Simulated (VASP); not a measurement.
**Run report: Mg, single-point calculation**

System: Mg (slab, 4 atoms in the cell).
Method: Kohn-Sham DFT of a periodic cell, LDA, VASP PAW LDA potentials, recommended, no spin polarisation (VASP 6.6.1).

The structure derives from a Materials Project entry. It belongs to a series of runs on one base structure; here: scf = ALGO=Normal IMIX=4 AMIX=0.4 BMIX=3.0 MAXMIX=-45 NELMDL=-5 EDIFF=1e-06 NELM=60 empty=6; the (0 0 1) slab of Mg, cut from the database cell, not relaxed.

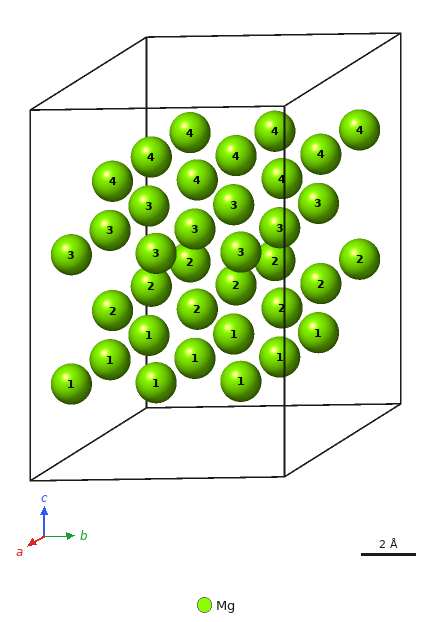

*The input geometry (spheres-only view of the 3 × 3 repeat of the cell, with the vacuum cut short, seen slightly off an axis; atoms are numbered from 1 in the order of the input).*

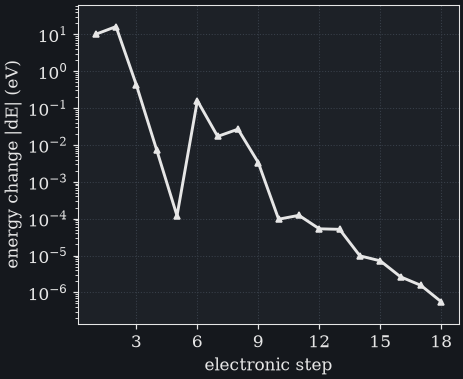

*Convergence of the self-consistent field: energy change |dE| against the electronic step.*

It takes 18 electronic steps. The density is held fixed in the first few steps, and dE rises again when its update begins.

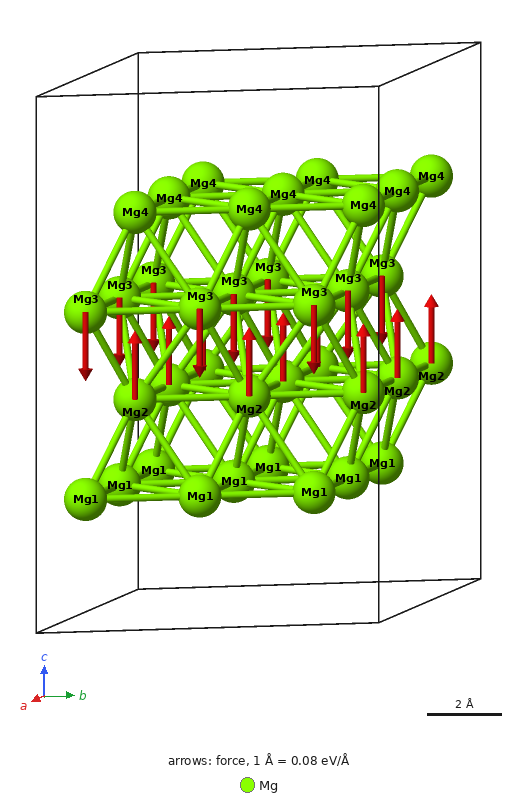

*Forces on the atoms as red arrows (ball-and-stick view of the 3 × 3 repeat of the cell, with the vacuum cut short, seen slightly off an axis; atoms are numbered from 1 in the order of the input).*

The largest act on Mg2, Mg3 (0.15 eV/Å). The geometry is not a stationary point of this energy.

These pictures come from the run below.

INCAR
```
SYSTEM = Mg
ALGO = Normal
AMIX = 0.4
BMIX = 3.0
DIPOL = 0.5 0.5 0.500
EDIFF = 1E-6
ENCUT = 520
GGA = CA
IDIPOL = 3
IMIX = 4
ISIF = 2
ISMEAR = 0
LASPH = .True.
LCHARG = .False.
LDIPOL = .True.
LREAL = .False.
LWAVE = .False.
MAXMIX = -45
NBANDS = 10
NELM = 60
NELMDL = -5
PREC = Accurate
SIGMA = 0.05
```

KPOINTS
```
k-points
0
Gamma
  6 6 1
  0 0 0
```

POSCAR
```
Mg
1.0
    3.1853886285      0.0000000000      0.0000000000
   -1.5926943142      2.7586274731      0.0000000000
    0.0000000000      0.0000000000     22.6998773267
Mg
4
Direct
    0.6666666667      0.3333333333      0.3303982613
    0.3333333333      0.6666666667      0.4437577670
    0.6666666666      0.3333333333      0.5562422330
    0.3333333333      0.6666666667      0.6696017387
```

Launch command:
```bash
cat potpaw_LDA.64/Mg/POTCAR > POTCAR
mpirun -np 1 vasp_std > vasp.out
```

OSZICAR
```
N       E                     dE             d eps       ncg     rms          rms(c)
DAV:   1     0.100560103122E+02    0.10056E+02   -0.21717E+03   140   0.497E+02
DAV:   2    -0.620283593396E+01   -0.16259E+02   -0.15707E+02   196   0.627E+01
DAV:   3    -0.662744177161E+01   -0.42461E+00   -0.41963E+00   182   0.994E+00
DAV:   4    -0.663477152809E+01   -0.73298E-02   -0.73285E-02   184   0.145E+00
DAV:   5    -0.663489171466E+01   -0.12019E-03   -0.12019E-03   196   0.184E-01    0.155E+00
DAV:   6    -0.647523324998E+01    0.15966E+00   -0.11379E+00   148   0.255E+00    0.113E+00
DAV:   7    -0.645818894756E+01    0.17044E-01   -0.15560E-02   174   0.442E-01    0.877E-01
DAV:   8    -0.643143514578E+01    0.26754E-01   -0.78407E-02   162   0.842E-01    0.265E-01
DAV:   9    -0.642811602009E+01    0.33191E-02   -0.62377E-03   154   0.428E-01    0.709E-02
DAV:  10    -0.642801928500E+01    0.96735E-04   -0.71554E-04   166   0.107E-01    0.420E-02
DAV:  11    -0.642814247309E+01   -0.12319E-03   -0.17812E-04   162   0.531E-02    0.125E-02
DAV:  12    -0.642819557268E+01   -0.53100E-04   -0.25642E-05   188   0.222E-02    0.821E-03
DAV:  13    -0.642824693627E+01   -0.51364E-04   -0.23027E-05   160   0.160E-02    0.236E-03
DAV:  14    -0.642825673862E+01   -0.98024E-05   -0.12530E-06   154   0.442E-03    0.144E-03
DAV:  15    -0.642826392239E+01   -0.71838E-05   -0.83686E-07   152   0.319E-03    0.570E-04
DAV:  16    -0.642826656641E+01   -0.26440E-05   -0.12068E-07   138   0.116E-03    0.346E-04
DAV:  17    -0.642826811789E+01   -0.15515E-05   -0.10188E-07   136   0.893E-04    0.200E-04
DAV:  18    -0.642826867550E+01   -0.55761E-06   -0.49945E-08   128   0.594E-04
   1 F= -.64282687E+01 E0= -.64236665E+01  d E =-.920428E-02
```

Parts of OUTCAR
```
SYSTEM = Mg
   AMIX = 0.4
   EDIFF = 1E-6
   ENCUT = 520
   GGA = CA
   IMIX = 4
   ISIF = 2
   ISMEAR = 0
   LASPH = .True.
   LREAL = .False.
   NELM = 60
   NELMDL = -5
   PREC = Accurate

 Found      7 irreducible k-points:

 Following reciprocal coordinates:
            Coordinates               Weight
  0.000000  0.000000  0.000000      1.000000
  0.166667  0.000000  0.000000      6.000000
  0.333333  0.000000  0.000000      6.000000
  0.500000  0.000000  0.000000      3.000000
  0.166667  0.166667  0.000000      6.000000
  0.333333  0.166667  0.000000     12.000000
   k-points           NKPTS =      7   k-points in BZ     NKDIM =      7   number of bands    NBANDS=     10
   number of dos      NEDOS =    301   number of ions     NIONS =      4
   total plane-waves  NPLWV = 103680
   dimension x,y,z NGX =    24 NGY =   24 NGZ =  180
   dimension x,y,z NGXF=    48 NGYF=   48 NGZF=  360
   ions per type =               4
   NGX,Y,Z   is equivalent  to a cutoff of  12.53, 12.53, 13.18 a.u.
   NGXF,Y,Z  is equivalent  to a cutoff of  25.05, 25.05, 26.37 a.u.
 SYSTEM =  Mg
   PREC   = accura    normal or accurate (medium, high low for compatibility)
   ISTART =      0    job   : 0-new  1-cont  2-samecut
   ICHARG =      2    charge: 1-file 2-atom 10-const
   ISPIN  =      1    spin polarized calculation?
   LNONCOLLINEAR =      F non collinear calculations
   LSORBIT =      F    spin-orbit coupling
   LASPH  =      T    aspherical Exc in radial PAW
   ENCUT  =  520.0 eV  38.22 Ry    6.18 a.u.   5.92  5.92 42.21*2*pi/ulx,y,z
   NELM   =     60;   NELMIN=  2; NELMDL= -5     # of ELM steps
   EDIFF  = 0.1E-05   stopping-criterion for ELM
   LREAL  =      F    real-space projection
   EDIFFG = 0.1E-04   stopping-criterion for IOM
   NSW    =      0    number of steps for IOM
   IBRION =     -1    ionic relax: 0-MD 1-quasi-New 2-CG
   NFREE  =      0    steps in history (QN), initial steepest desc. (CG)
   ISIF   =      2    stress and relaxation
   ISYM   =      2    0-nonsym 1-usesym 2-fastsym
   POTIM  = 0.5000    time-step for ionic-motion
   TEBEG  =    0.0;   TEEND  =   0.0 temperature during run
   PSTRESS=    0.0 pullay stress
   NELECT =       8.0000    total number of electrons
   NUPDOWN=      -1.0000    fix difference up-down
   EMIN   =  10.00;   EMAX   =-10.00  energy-range for DOS
   EFERMI =   0.00;   METHOD = LEGACY
   ISMEAR =     0;   SIGMA  =   0.05  broadening in eV -4-tet -1-fermi 0-gaus
   EFERMI_NEDOS =   21; number of points for ismear=-14 and -15
   IALGO  =     38    algorithm
   IMIX   =      4    mixing-type and parameters
     AMIX     =   0.40;   BMIX     =  3.00
     AMIX_MAG =   1.60;   BMIX_MAG =  3.00
  volume/ion in A,a.u.               =      49.87       336.52
  Fermi-wavevector in a.u.,A,eV,Ry     =   0.560375  1.058955  4.272498  0.314020
  Thomas-Fermi vector in A             =   1.596221
   LORBIT       =      0    0 simple, 1 ext, 2 COOP (PROOUT), +10 PAW based schemes
   GGA     = CA    functional components
   LHFCALC =     F    Hartree Fock is set to
   AEXX    =    0.0000 exact exchange contribution
   IVDW    =     0    specifies the selected vdW correction
   LEPSILON=     F    determine dielectric tensor
   LRPA    =     F    only Hartree local field effects (RPA)
 non-spin polarized calculation
 Gauss-broadening in eV      SIGMA  =   0.05
  energy-cutoff  :      520.00
  volume of cell :      199.47
 maximum number of plane-waves:      5391
 NGX is ok and might be reduce to    24
   NGX = 11   NGY = 11   NGZ = 85

 dipolmoment           0.000000      0.000000     -0.000000 electrons x Angstroem

 number of electron       8.0000000 magnetization

 dipolmoment           0.000000      0.000000      0.000000 electrons x Angstroem

 Free energy of the ion-electron system (eV)
  ---------------------------------------------------
  ext. energy  EPLUGINS =         0.00000000
  ---------------------------------------------------
  free energy    TOTEN  =        -6.42826868 eV

  energy without entropy =       -6.41906440  energy(sigma->0) =       -6.42366654

 E-fermi :  -0.8162     XC(G=0):  -4.7384     alpha+bet : -3.4138

 val. band max:       -0.8236356629   @ k =   0.3333   0.1667   0.0000
 cond. band min:      -0.6950684640   @ k =   0.5000   0.0000   0.0000
 fundamental gap:      0.1285671988
 Fermi energy:        -0.8162028280

 k-point     1 :       0.0000    0.0000    0.0000
  band No.  band energies     occupation
      1      -7.5733      2.00000
      2      -6.8222      2.00000
      3      -5.4747      2.00000
      4      -3.6767      2.00000
      5      -1.8993      2.00000
      6       0.3166      0.00000
      7       1.8996      0.00000
      8       2.9777      0.00000
      9       3.2317      0.00000
     10       5.1039      0.00000

 k-point     2 :       0.1667    0.0000    0.0000
  band No.  band energies     occupation
      1      -7.0260      2.00000
      2      -6.2783      2.00000
      3      -4.9352      2.00000
      4      -3.1406      2.00000
      5      -1.3887      2.00000
      6       0.8287      0.00000
      7       2.4207      0.00000
      8       3.5009      0.00000
      9       3.7579      0.00000
     10       5.4292      0.00000

 k-point     3 :       0.3333    0.0000    0.0000
  band No.  band energies     occupation
      1      -5.4031      2.00000
      2      -4.6657      2.00000
      3      -3.3397      2.00000
      4      -1.5790      2.00000
      5       0.1402      0.00000
      6       0.8759      0.00000
      7       1.5840      0.00000
      8       2.5095      0.00000
      9       2.8597      0.00000
     10       4.0843      0.00000

 k-point     4 :       0.5000    0.0000    0.0000
  band No.  band energies     occupation
      1      -2.7713      2.00000
      2      -2.7674      2.00000
      3      -2.0974      2.00000
      4      -2.0564      2.00000
      5      -0.6951      0.00061
      6      -0.5754      0.00000
      7       0.9907      0.00000
      8       1.2238      0.00000
      9       2.5759      0.00000
     10       2.8521      0.00000

 k-point     5 :       0.1667    0.1667    0.0000
  band No.  band energies     occupation
      1      -5.9409      2.00000
      2      -5.1999      2.00000
      3      -3.8672      2.00000
      4      -2.0859      2.00000
      5      -0.3677      0.00000
      6       1.7633      0.00000
      7       3.3090      0.00000
      8       3.3535      0.00000
      9       3.7274      0.00000
     10       3.9417      0.00000

 k-point     6 :       0.3333    0.1667    0.0000
  band No.  band energies     occupation
      1      -3.8094      2.00000
      2      -3.0856      2.00000
      3      -1.8012      2.00000
      4      -0.8236      1.16651
      5       0.0661      0.00000
      6       0.1963      0.00000
      7       1.2955      0.00000
      8       1.6966      0.00000
      9       2.2441      0.00000
     10       3.2129      0.00000

 [... further k-points ...]

------------------------ aborting loop because EDIFF is reached ----------------------------------------

 vacuum level on the upper side and lower side of the slab       (xc-potential included)        -0.009        -0.009

  FORCE on cell =-STRESS in cart. coord.  units (eV):
  Direction    XX          YY          ZZ          XY          YZ          ZX
  --------------------------------------------------------------------------------------
  -------------------------------------------------------------------------------------
  Total       -2.0330843     -2.0330843     -0.3874990     -0.0000000      0.0000000      0.0000000
  in kB      -16.3300300    -16.3300300     -3.1124486     -0.0000000      0.0000000      0.0000000
  external PRESSURE =     -11.9241695 kB  Pullay stress =       0.0000000 kB

 VOLUME and BASIS-vectors are now :
 -----------------------------------------------------------------------------
  energy-cutoff  :      520.00
  volume of cell :      199.47
      direct lattice vectors                 reciprocal lattice vectors
     3.185388629  0.000000000  0.000000000     0.313933437  0.181249554  0.000000000
    -1.592694314  2.758627473  0.000000000     0.000000000  0.362499109  0.000000000
     0.000000000  0.000000000 22.699877327     0.000000000  0.000000000  0.044053102

 POSITION                                       TOTAL-FORCE (eV/Angst)
 -----------------------------------------------------------------------------------
      1.59269      0.91954      7.50000        -0.000000      0.000000     -0.000210
     -0.00000      1.83908     10.07325         0.000000     -0.000000      0.151597
      1.59269      0.91954     12.62663        -0.000000      0.000000     -0.151597
     -0.00000      1.83908     15.19988         0.000000     -0.000000      0.000210
 -----------------------------------------------------------------------------------
    total drift:                               -0.000000     -0.000000     -0.000000

  FREE ENERGIE OF THE ION-ELECTRON SYSTEM (eV)
  ---------------------------------------------------
  free  energy   TOTEN  =        -6.4282686755 eV

  energy  without entropy=       -6.4190643953  energy(sigma->0) =       -6.42366654

 vacuum level on the upper side and lower side of the slab         2.914         2.914
```

CONTCAR
```
Mg
   1.00000000000000
     3.1853886285000002    0.0000000000000000    0.0000000000000000
    -1.5926943142000001    2.7586274730999998    0.0000000000000000
     0.0000000000000000    0.0000000000000000   22.6998773267000011
  Mg
     4
Direct
     0.6666666667000030    0.3333333332999970    0.3303982612999974
     0.3333333332999970    0.6666666667000030    0.4437577670000010
     0.6666666666000012    0.3333333332999970    0.5562422329999990
     0.3333333332999970    0.6666666667000030    0.6696017387000026

  0.00000000E+00  0.00000000E+00  0.00000000E+00
  0.00000000E+00  0.00000000E+00  0.00000000E+00
  0.00000000E+00  0.00000000E+00  0.00000000E+00
  0.00000000E+00  0.00000000E+00  0.00000000E+00
```

Summary

```tsv
quantity	value
outcome	converged
electrons treated	8
free energy	−6.4283 eV
Fermi energy	−0.816 eV
gap on the k-point mesh	none (metallic)
largest force (length of the vector)	0.152 eV/Å
hardware	1 thread of Intel Xeon @ 2.50GHz (Skylake/Cascade Lake), 128 GiB of memory available, shared host
wall time	28 s
peak memory	0.22 GiB
```
